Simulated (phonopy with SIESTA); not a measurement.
# Vibrational modes of SiS₂

SiS₂ (space group Ibam, No. 72), with a = 5.564 Å, b = 9.545 Å and c = 5.552 Å. Drawn are two of the zone-centre modes. The arrows give direction and relative size of each atom's displacement. Modes computed with PBE in SIESTA and phonopy from the forces in 1 × 1 × 1 supercells with displaced atoms (6 × 6 × 6 k-points for the unit cell).

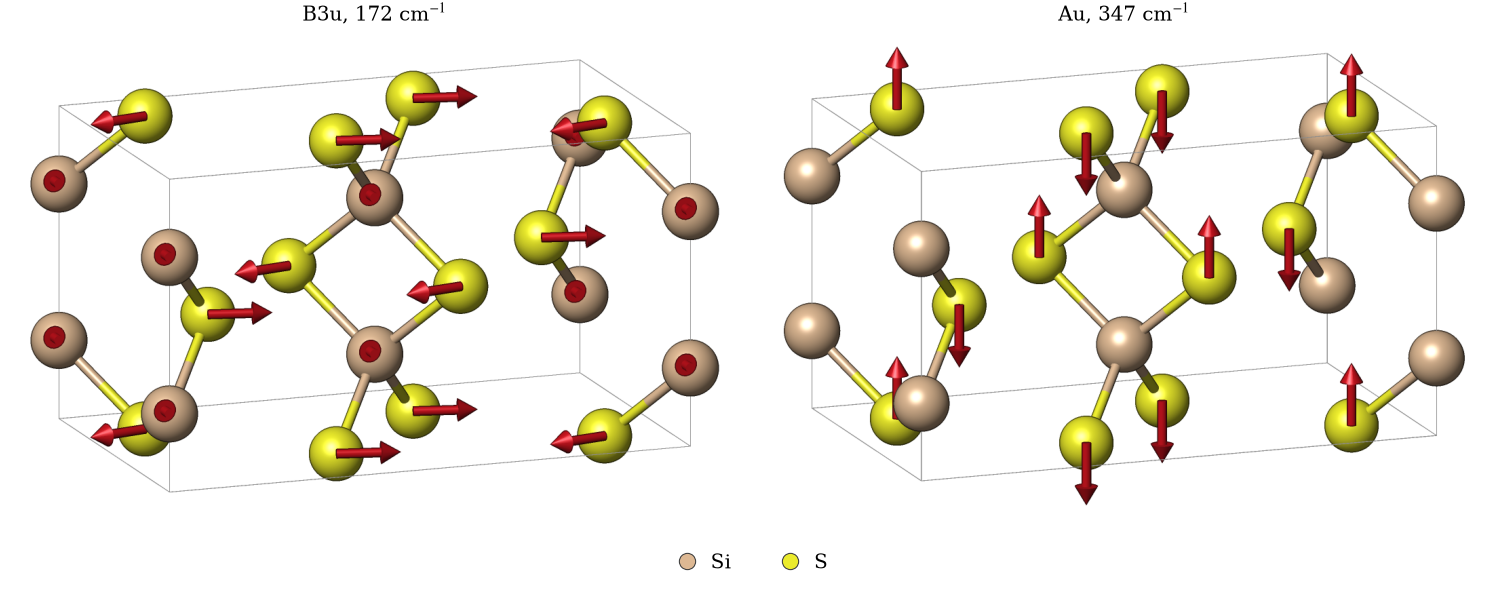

- The B3u mode at 172 cm⁻¹: S has 90 % of the kinetic energy.
- The Au mode at 347 cm⁻¹: only S atoms move.

Cost of the run (SIESTA, forces on displaced supercells, PBE, SiS2, 6 atoms, k-mesh 6×6×6, basis DZP, supercell 1×1×1): 3.5 min of wall time on 4 threads of Intel Xeon Platinum 8488C (Sapphire Rapids), shared host.
